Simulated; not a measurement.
## Electronic structure of KP2Ru2 in real space

```
K P Ru
1.0
     4.02308    0.00000    0.00000
     0.00000    4.02308    0.00000
     0.00000    0.00000   12.49355
K P Ru
2 4 4
Cartesian
  0.0000 0.0000 0.0000
  2.0115 2.0115 6.2468
  0.0000 0.0000 4.2318
  2.0115 2.0115 10.4786
  2.0115 2.0115 2.0150
  0.0000 0.0000 8.2617
  0.0000 2.0115 3.1234
  2.0115 0.0000 9.3702
  2.0115 0.0000 3.1234
  0.0000 2.0115 9.3702
```

Space group I4/mmm; a structure from a database of computed crystals, not necessarily the ambient phase; computed without spin polarisation.

Method: DFT PBEsol, scalar-relativistic, plane waves, PAW.

Core electrons are frozen (PAW), and the valence fields are smoothed inside the atomic spheres.

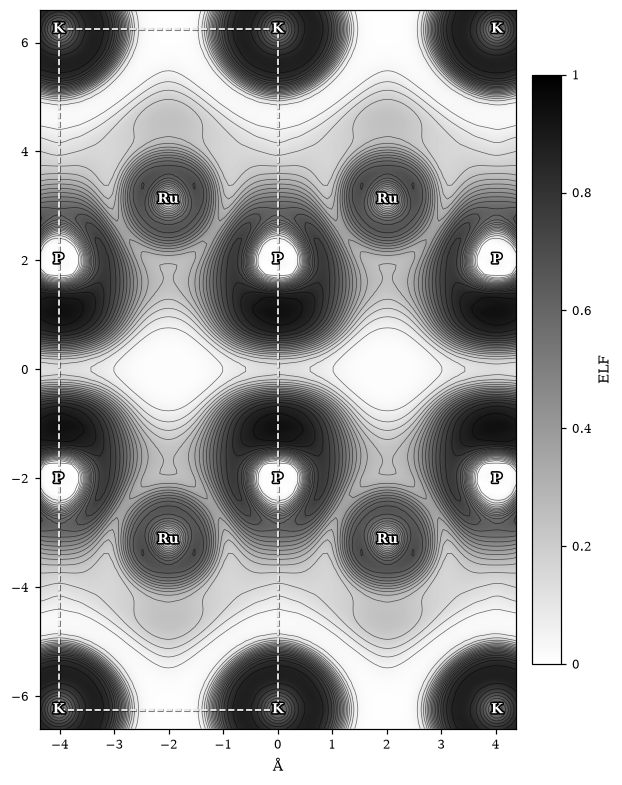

Figure 1. Electron localisation function on the (010) plane of the conventional cell.

Q: Interpret the plot.

A:
- The plane passes through K, P and Ru nuclei.
- P–Ru (2.30 Å): the ELF peaks at about 0.75 in the valence shell of P, 0.8 Å from its nucleus, and is about 0.45 at the midpoint.
- The features right at K and Ru lie inside the PAW spheres, where the map follows smoothed inner orbitals and isn't to be read closely.

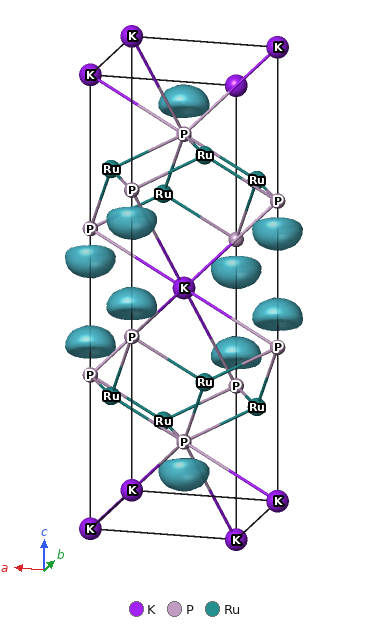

Figure 2. Isosurface of the ELF at 0.85 (cyan), seen at an oblique angle. Only the valence region is drawn (cores and ρ < 0.01 e/Å³ removed). Sticks mark near contacts.

Q: Where are the electrons localised?

A: The surface consists of four lobes on P, pointing away from the bonds (lone pairs), counted in one cell of 10 atoms. Regions shared between cells count once. Profiles from the grid: K–P (3.49 Å): the ELF is about 0.10 at the midpoint; no shared electron pair shows on this line.

Q: Does the calculation make it a metal, or give it a gap?

A: It is gapless in this calculation (a metal or semimetal).

Cost: the PBEsol relaxation behind this (5 atoms in its input) took 19 s of wall time on 2 threads of Intel Xeon Platinum 8488C (Sapphire Rapids), with a peak memory of 0.72 GiB. Command: `dft run input.yaml --threads 2 --pin off --max-ram 5120MiB --backend cpu --events-out ev --progress --plain --runs-dir out`. The host was shared, and the program was a development build.
